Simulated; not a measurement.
The site moment computed for Li2CuO2, space group Immm.

Computed with an electronic-structure code: PBE with U = 6 eV on Cu d; plane-wave spin-polarised DFT, collinear, PAW, self-consistent single point; PAW set soft_1. Settings: cutoff 420 eV, 10×5×10 k-mesh, Fermi-Dirac occupations, smearing width 0.05 eV, search for lower states off, initial order antiferro q=(0,1/2,1/2) +-, supercell matrix ([1, 0, 0], [0, 2, 0], [0, 1, 1]), start orbitals matrices of the lowest run so far, PAW set soft 1, starting moments 0 0 0 0 1 -1 0 0 0 0 μB. Functional: PBE with U = 6 eV on Cu d. The state is antiferromagnetic and need not be the lowest. The cell is a database entry; whether it is the phase that this substance takes at low temperature was not checked, so the results belong to this structure alone. The program's own search for lower states was off in the run that this rests on.

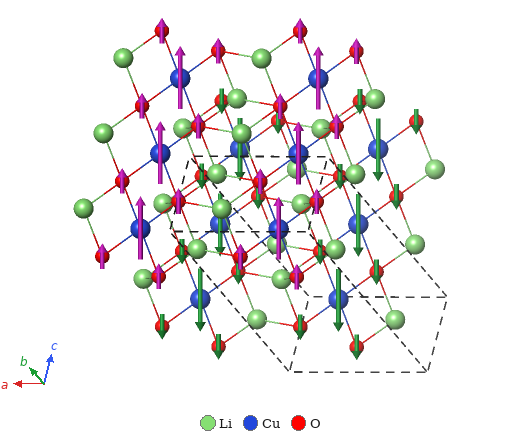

Site moment as arrows, the longest 0.597 μB. Up and down stand for the sign. Arrows give size and sign along the axis of quantisation, drawn up and down the page. Each arrow also spans its atom, so small moments look longer than they are. The two directions have two colours. 2×1×3 cells are drawn. Some periodic images of atoms are drawn too.

**Question.** Read off the main features.

Opposed moments of equal size cancel, so the cell has no net moment. Symmetry leaves 3 kinds of site among the 10 atoms, and equivalent atoms carry values of equal size. Of the site moment by atom, the largest in size is 0.597 μB, on Cu5.

Site moment by atom:

| atom | site moment (μB) |
| --- | --- |
| Li1 | 0.005 |
| Li2 | -0.005 |
| Li3 | -0.005 |
| Li4 | 0.005 |
| Cu5 | 0.597 |
| Cu6 | -0.597 |
| O7 | -0.177 |
| O8 | 0.177 |
| O9 | -0.177 |
| O10 | 0.177 |

Cost of the run (SCF, PBE+U, spin-polarised, Li2CuO2, 10 atoms, k-mesh 10×5×10, cutoff 420 eV): 14 s of wall time on 4 threads of Arm Neoverse V2, shared host.

[Hosts, paths, dates, database ids (printed as entryN), source tags and the programs' standing remarks are cut or masked in the printed files.]

[Where a cell is said to come from a database of computed structures, the database is the Materials Project.]
